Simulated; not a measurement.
Run report: Si$_{2}$SbH$_{6}$, molecular dynamics (part 1 of 2)

- system: Si$_{2}$SbH$_{6}$, multiplicity 2, SMILES [SiH3][Sb][SiH3]
- method: UKS BLYP-d3bj/def2-SVP

The geometry comes from this level: PBE0-D4/def2-TZVP. Figures and captions count atoms from 1; the log counts them from 0 in places.

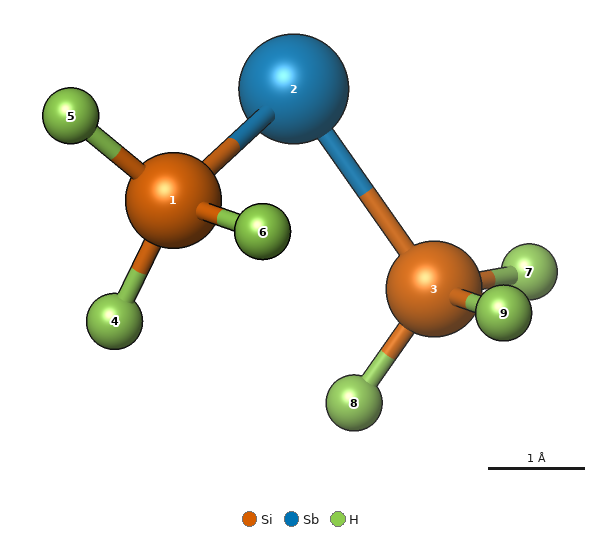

The input geometry (ball-and-stick view, seen at a tilt; atoms are numbered from 1 in the order of the input). Sticks mark near contacts. Bond lengths as drawn: H–Si 1.49 Å and Sb–Si 2.56 Å.

Key numbers

| quantity | value |
| --- | --- |
| outcome | finished |
| mean temperature over the second half | 659 K |
| trajectory | 50 steps, 25 fs |
| ensemble | nvt_langevin |
| temperature in the input | 1000 K |
| time step | 0.5 fs |
| potential energy (last step) | −22383.2804 eV |
| mean-field energy (last step) | −22382.7693 eV |
| dispersion energy (last step) | −0.5111 eV |
| ⟨S²⟩ (last step) | 0.752 |
| SCF solution under orbital rotations (last step) | stable |
| largest force (length of the vector) (last step) | 1.186 eV/Å |
| dipole moment (last step) | 0.68 D |
| hardware | 4 threads of Arm Neoverse V1, 23 GiB of memory available, shared host |
| wall time | 69 s (CPU time 4.3 min) |
| peak memory | 0.16 GiB |

So short a trajectory is not equilibrated. The logged temperature at the start can lie below the typed one, since it is counted over all degrees of freedom. The temperature stays far from the 1000 K of the thermostat over the second half: the run isn't equilibrated.

Input file
```yaml
crystal:
  periodic: [false, false, false]
  atoms:
    - {symbol: Si, position_ang: [-0.779323, 1.208108, -1.048850]}
    - {symbol: Sb, position_ang: [1.670360, 0.524983, -0.715147]}
    - {symbol: Si, position_ang: [0.873407, -1.194687, 1.013023]}
    - {symbol: H, position_ang: [-1.583351, 0.044243, -1.511506]}
    - {symbol: H, position_ang: [-0.874333, 2.288397, -2.066038]}
    - {symbol: H, position_ang: [-1.357899, 1.703855, 0.229686]}
    - {symbol: H, position_ang: [2.034649, -1.945140, 1.559886]}
    - {symbol: H, position_ang: [-0.067991, -2.161908, 0.385845]}
    - {symbol: H, position_ang: [0.172981, -0.514051, 2.136099]}
basis:
  gaussian: {orbitals: def2-SVP}
magnetization: {spin_polarized: true, initial_magnetization: 1}
hamiltonian: {xc: {name: BLYP}, dispersion: d3bj}
md: {timestep: 0.5 fs, n_steps: 50, ensemble: nvt_langevin, temperature: 1000, initial_velocities: maxwell_boltzmann, friction: 0.01, seed: 906}
```

Run as:
```bash
dft run in.yaml --threads 4 --pin off --events-out ev --progress --plain --max-ram 10444MiB
```

What the program printed
```
Functional definition: BLYP
  name "BLYP"
  cite "Becke, Phys. Rev. A 38, 3098 (1988) doi:10.1103/PhysRevA.38.3098"
  cite "Lee, Yang & Parr, Phys. Rev. B 37, 785 (1988) doi:10.1103/PhysRevB.37.785"
  parameter beta = 0.0042
  parameter a = 0.04918
  parameter b = 0.132
  parameter c = 0.2533
  parameter d = 0.349
  exchange = b88_x(beta = beta)
  correlation = lyp_c(a = a, b = b, c = c, d = d)
1056 factors; their error is unknown
mean field evaluation 1: about -22381.3505 eV, gradient 1.3e1 eV
mean field evaluation 2: about -22380.8712 eV, gradient 1.5e1 eV
mean field evaluation 4: about -22383.1223 eV, gradient 4.9e-1 eV
mean field evaluation 8: about -22383.0577 eV, gradient 1.0e-1 eV
mean field evaluation 16: about -22383.0578 eV, gradient 4.8e-6 eV
mean field -22383.05778030 eV, -822.5622016447 hartree, gradient 4.8e-6 eV, S^2 0.751702; 0 other end points of the search recorded, 0 dependent functions left out
the calculation of the forces begins
reference -22383.05814622 eV, -822.5622150920 hartree; 29, 28 occupied and 63, 64 virtual orbitals, 1056 factors
md step     0: t =     0.00 fs  T =   888.9 K  F+E_penalty+E_count = -22383.60696390 eV  E_kin = 1.034080 eV  (29 SCF iters)
these checks for a lower state are left out or cut short: starts, cluster_reference, orbital_swaps, neighbouring_geometries, increment
1056 factors; their error is unknown
mean field -22383.03017547 eV, -822.5611871857 hartree, gradient 2.6e-5 eV, S^2 0.751714; 0 other end points of the search recorded, 0 dependent functions left out
the calculation of the forces begins
reference -22383.03054131 eV, -822.5612006302 hartree; 29, 28 occupied and 63, 64 virtual orbitals, 1056 factors
md step     1: t =     0.50 fs  T =   839.1 K  F+E_penalty+E_count = -22383.57941012 eV  E_kin = 0.976133 eV  (29 SCF iters)
[... from here on the SCF iterations and repeated set-up lines of each step are left out, up to the last step ...]
md step     2: t =     1.00 fs  T =   760.8 K  F+E_penalty+E_count = -22383.51639340 eV  E_kin = 0.885123 eV  (29 SCF iters)
md step     3: t =     1.50 fs  T =   710.1 K  F+E_penalty+E_count = -22383.42736360 eV  E_kin = 0.826114 eV  (29 SCF iters)
md step     4: t =     2.00 fs  T =   656.9 K  F+E_penalty+E_count = -22383.32675179 eV  E_kin = 0.764181 eV  (30 SCF iters)
md step     5: t =     2.50 fs  T =   538.1 K  F+E_penalty+E_count = -22383.23655843 eV  E_kin = 0.626025 eV  (30 SCF iters)
md step     6: t =     3.00 fs  T =   513.9 K  F+E_penalty+E_count = -22383.17578218 eV  E_kin = 0.597832 eV  (30 SCF iters)
md step     7: t =     3.50 fs  T =   519.5 K  F+E_penalty+E_count = -22383.15199294 eV  E_kin = 0.604346 eV  (30 SCF iters)
md step     8: t =     4.00 fs  T =   563.0 K  F+E_penalty+E_count = -22383.16542588 eV  E_kin = 0.654933 eV  (31 SCF iters)
md step     9: t =     4.50 fs  T =   625.7 K  F+E_penalty+E_count = -22383.20837369 eV  E_kin = 0.727954 eV  (30 SCF iters)
md step    10: t =     5.00 fs  T =   690.6 K  F+E_penalty+E_count = -22383.26399477 eV  E_kin = 0.803432 eV  (31 SCF iters)
md step    11: t =     5.50 fs  T =   742.9 K  F+E_penalty+E_count = -22383.31545026 eV  E_kin = 0.864192 eV  (32 SCF iters)
md step    12: t =     6.00 fs  T =   743.3 K  F+E_penalty+E_count = -22383.34899907 eV  E_kin = 0.864743 eV  (31 SCF iters)
md step    13: t =     6.50 fs  T =   773.4 K  F+E_penalty+E_count = -22383.36054568 eV  E_kin = 0.899746 eV  (32 SCF iters)
md step    14: t =     7.00 fs  T =   707.5 K  F+E_penalty+E_count = -22383.35298364 eV  E_kin = 0.823037 eV  (31 SCF iters)
md step    15: t =     7.50 fs  T =   667.2 K  F+E_penalty+E_count = -22383.33232231 eV  E_kin = 0.776185 eV  (32 SCF iters)
md step    16: t =     8.00 fs  T =   668.2 K  F+E_penalty+E_count = -22383.30244311 eV  E_kin = 0.777337 eV  (31 SCF iters)
md step    17: t =     8.50 fs  T =   636.6 K  F+E_penalty+E_count = -22383.26434141 eV  E_kin = 0.740539 eV  (31 SCF iters)
md step    18: t =     9.00 fs  T =   601.7 K  F+E_penalty+E_count = -22383.21986691 eV  E_kin = 0.699950 eV  (31 SCF iters)
md step    19: t =     9.50 fs  T =   559.6 K  F+E_penalty+E_count = -22383.17308438 eV  E_kin = 0.651049 eV  (31 SCF iters)
md step    20: t =    10.00 fs  T =   529.8 K  F+E_penalty+E_count = -22383.12882847 eV  E_kin = 0.616366 eV  (31 SCF iters)
md step    21: t =    10.50 fs  T =   511.3 K  F+E_penalty+E_count = -22383.08337577 eV  E_kin = 0.594840 eV  (31 SCF iters)
md step    22: t =    11.00 fs  T =   495.6 K  F+E_penalty+E_count = -22383.03780720 eV  E_kin = 0.576608 eV  (30 SCF iters)
md step    23: t =    11.50 fs  T =   482.9 K  F+E_penalty+E_count = -22383.00387633 eV  E_kin = 0.561752 eV  (30 SCF iters)
md step    24: t =    12.00 fs  T =   477.0 K  F+E_penalty+E_count = -22382.99372839 eV  E_kin = 0.554942 eV  (30 SCF iters)
md step    25: t =    12.50 fs  T =   496.2 K  F+E_penalty+E_count = -22383.01172928 eV  E_kin = 0.577194 eV  (30 SCF iters)
md step    26: t =    13.00 fs  T =   529.8 K  F+E_penalty+E_count = -22383.05448166 eV  E_kin = 0.616298 eV  (30 SCF iters)
md step    27: t =    13.50 fs  T =   590.6 K  F+E_penalty+E_count = -22383.12165359 eV  E_kin = 0.687062 eV  (30 SCF iters)
md step    28: t =    14.00 fs  T =   694.0 K  F+E_penalty+E_count = -22383.20896882 eV  E_kin = 0.807321 eV  (30 SCF iters)
md step    29: t =    14.50 fs  T =   805.4 K  F+E_penalty+E_count = -22383.30606123 eV  E_kin = 0.936978 eV  (31 SCF iters)
md step    30: t =    15.00 fs  T =   858.1 K  F+E_penalty+E_count = -22383.39723210 eV  E_kin = 0.998311 eV  (29 SCF iters)
md step    31: t =    15.50 fs  T =   888.5 K  F+E_penalty+E_count = -22383.46584317 eV  E_kin = 1.033606 eV  (30 SCF iters)
md step    32: t =    16.00 fs  T =   903.3 K  F+E_penalty+E_count = -22383.50356023 eV  E_kin = 1.050874 eV  (29 SCF iters)
md step    33: t =    16.50 fs  T =   866.9 K  F+E_penalty+E_count = -22383.50715059 eV  E_kin = 1.008475 eV  (30 SCF iters)
md step    34: t =    17.00 fs  T =   851.6 K  F+E_penalty+E_count = -22383.48014848 eV  E_kin = 0.990681 eV  (29 SCF iters)
md step    35: t =    17.50 fs  T =   788.1 K  F+E_penalty+E_count = -22383.43126151 eV  E_kin = 0.916859 eV  (29 SCF iters)
md step    36: t =    18.00 fs  T =   756.5 K  F+E_penalty+E_count = -22383.37417716 eV  E_kin = 0.880029 eV  (29 SCF iters)
md step    37: t =    18.50 fs  T =   697.2 K  F+E_penalty+E_count = -22383.31931047 eV  E_kin = 0.811034 eV  (31 SCF iters)
md step    38: t =    19.00 fs  T =   620.9 K  F+E_penalty+E_count = -22383.27156313 eV  E_kin = 0.722331 eV  (31 SCF iters)
md step    39: t =    19.50 fs  T =   593.2 K  F+E_penalty+E_count = -22383.23542986 eV  E_kin = 0.690142 eV  (31 SCF iters)
md step    40: t =    20.00 fs  T =   551.7 K  F+E_penalty+E_count = -22383.21117163 eV  E_kin = 0.641783 eV  (30 SCF iters)
md step    41: t =    20.50 fs  T =   525.0 K  F+E_penalty+E_count = -22383.20324142 eV  E_kin = 0.610703 eV  (31 SCF iters)
md step    42: t =    21.00 fs  T =   588.4 K  F+E_penalty+E_count = -22383.21828658 eV  E_kin = 0.684477 eV  (31 SCF iters)
md step    43: t =    21.50 fs  T =   561.7 K  F+E_penalty+E_count = -22383.24443939 eV  E_kin = 0.653488 eV  (31 SCF iters)
md step    44: t =    22.00 fs  T =   572.4 K  F+E_penalty+E_count = -22383.26916122 eV  E_kin = 0.665883 eV  (31 SCF iters)
md step    45: t =    22.50 fs  T =   567.7 K  F+E_penalty+E_count = -22383.28940669 eV  E_kin = 0.660400 eV  (31 SCF iters)
md step    46: t =    23.00 fs  T =   525.1 K  F+E_penalty+E_count = -22383.30188574 eV  E_kin = 0.610855 eV  (31 SCF iters)
md step    47: t =    23.50 fs  T =   573.2 K  F+E_penalty+E_count = -22383.30571820 eV  E_kin = 0.666774 eV  (31 SCF iters)
md step    48: t =    24.00 fs  T =   555.7 K  F+E_penalty+E_count = -22383.30327386 eV  E_kin = 0.646458 eV  (31 SCF iters)
md step    49: t =    24.50 fs  T =   576.4 K  F+E_penalty+E_count = -22383.29536223 eV  E_kin = 0.670531 eV  (31 SCF iters)
these checks for a lower state are left out or cut short: starts, cluster_reference, orbital_swaps, neighbouring_geometries, increment
1056 factors; their error is unknown
mean field -22382.76892061 eV, -822.5515862466 hartree, gradient 9.0e-6 eV, S^2 0.752404; 0 other end points of the search recorded, 0 dependent functions left out
the calculation of the forces begins
reference -22382.76929750 eV, -822.5516000972 hartree; 29, 28 occupied and 63, 64 virtual orbitals, 1056 factors
1056 factors; their error is unknown
mean field evaluation 416: about -22382.8379 eV, gradient 1.8e-1 eV
mean field -22382.76892061 eV, -822.5515862466 hartree, gradient 8.9e-6 eV, S^2 0.752404; 1 other end points of the search recorded, 0 dependent functions left out
the calculation of the forces begins
reference -22382.76929750 eV, -822.5516000972 hartree; 29, 28 occupied and 63, 64 virtual orbitals, 1056 factors
md step    50: t =    25.00 fs  T =   592.7 K  F+E_penalty+E_count = -22383.28002611 eV  E_kin = 0.689515 eV  (29 SCF iters)
```

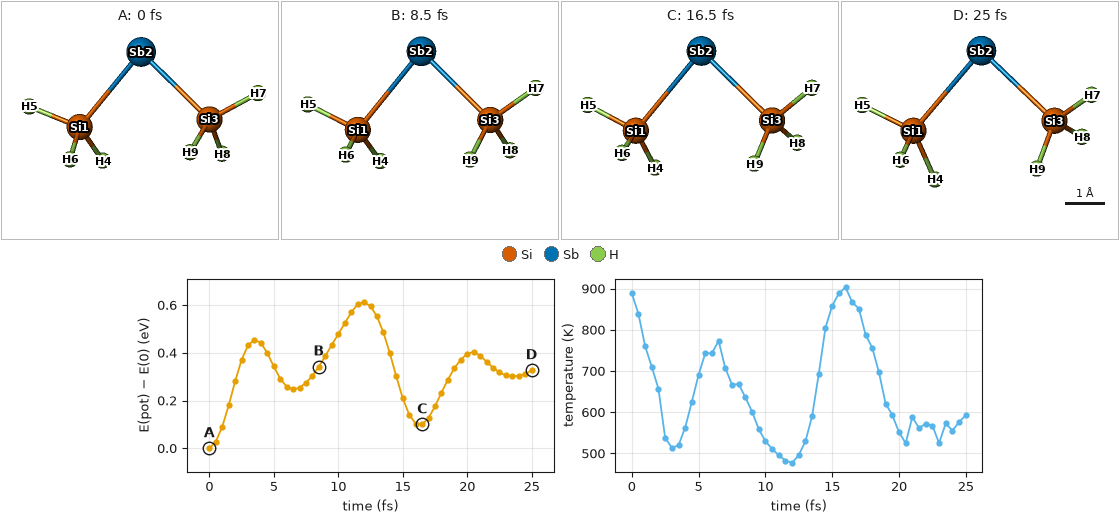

Frames of the molecular dynamics (ball-and-stick, seen at a tilt) above the curves, on which the letters mark them. The trajectory kept here has 51 frames over 25 fs. The temperature starts at 889 K, ranges from 477 to 903 K and averages 659 K over the second half. The potential energy ends 0.327 eV above its first value. After an unweighted best fit of the last frame on the first, the root-mean-square displacement is 0.41 Å.

```
Total energy: -22383.28040300 eV, -822.5703828778 hartree
Atom 0 at    -0.993186     1.326110    -1.002831 Å, force    -0.094931    -0.057030     1.096934 eV/Å
Atom 1 at     1.665543     0.545812    -0.765007 Å, force    -1.084670    -0.154164     0.312048 eV/Å
Atom 2 at     0.960841    -1.322926     1.061180 Å, force     0.332160     0.031878    -0.277108 eV/Å
Atom 3 at    -2.107808     0.210437    -1.063213 Å, force     0.826287     0.633140    -0.568312 eV/Å
Atom 4 at    -1.008226     2.518092    -1.967869 Å, force    -0.262262    -0.634937     0.014775 eV/Å
Atom 5 at    -1.431374     1.932709     0.352980 Å, force     0.429231    -0.098772    -0.440444 eV/Å
Atom 6 at     2.173823    -1.623915     1.923886 Å, force    -0.129341    -0.087811    -0.278131 eV/Å
Atom 7 at     0.513698    -2.547953     0.272520 Å, force     0.153080     0.199132     0.249366 eV/Å
Atom 8 at    -0.113700    -0.967409     2.041124 Å, force    -0.169554     0.168564    -0.109129 eV/Å
Dipole moment:     0.099488     0.000394    -0.101631 e Å
```

Trajectory as extended XYZ (Å, eV, eV/Å), 22 of the 51 frames kept, from step=0 to step=50
```
9
Properties=species:S:1:pos:R:3:forces:R:3 step=0 time_fs=0.0 energy=-22383.60696 temperature=888.9
Si   -0.7793    1.2081   -1.0489   -0.1383   0.0776  -0.0561
Sb    1.6704    0.5250   -0.7151    0.5667   0.1807  -0.2437
Si    0.8734   -1.1947    1.0130   -0.0008  -0.1226   0.1152
H    -1.5834    0.0442   -1.5115   -0.1589  -0.1970  -0.0735
H    -0.8743    2.2884   -2.0660   -0.0309   0.1881  -0.1748
H    -1.3579    1.7039    0.2297   -0.1209   0.0818   0.2196
H     2.0346   -1.9451    1.5599    0.1927  -0.1377   0.1037
H    -0.0680   -2.1619    0.3858   -0.1749  -0.1741  -0.0923
H     0.1730   -0.5141    2.1361   -0.1348   0.1033   0.2018
9
Properties=species:S:1:pos:R:3:forces:R:3 step=2 time_fs=1.0 energy=-22383.51639 temperature=760.8
Si   -0.7939    1.2091   -1.0456    0.6343   0.3142   1.1118
Sb    1.6721    0.5256   -0.7164    0.4405   0.1865  -0.2288
Si    0.8762   -1.1981    1.0123    0.5592  -0.1651   0.5114
H    -1.5511    0.0898   -1.5117   -0.8169  -1.1370  -0.3465
H    -0.8712    2.2340   -2.0467   -0.0821   0.9851  -0.8602
H    -1.3470    1.7317    0.2484   -0.0878  -0.0290   0.0096
H     2.0846   -1.9543    1.5581   -0.3400   0.1811  -0.0748
H    -0.0453   -2.1709    0.3933   -0.3079  -0.3230  -0.1866
H     0.1553   -0.5158    2.1381    0.0007  -0.0129   0.0642
9
Properties=species:S:1:pos:R:3:forces:R:3 step=5 time_fs=2.5 energy=-22383.23656 temperature=538.1
Si   -0.8141    1.2114   -1.0395    1.5689   1.0295   2.5269
Sb    1.6746    0.5261   -0.7188    0.2696   0.1941  -0.2108
Si    0.8794   -1.2027    1.0107    1.1457  -0.1879   1.0412
H    -1.5196    0.1382   -1.5175   -1.6555  -2.3677  -0.7272
H    -0.8732    2.1827   -2.0424   -0.1038   1.6889  -1.4625
H    -1.3256    1.7759    0.2868   -0.0300  -0.2410  -0.4166
H     2.1597   -1.9683    1.5604   -1.0232   0.5565  -0.2842
H    -0.0143   -2.1891    0.3952   -0.4107  -0.4516  -0.2540
H     0.1240   -0.5171    2.1473    0.2390  -0.2206  -0.2128
```
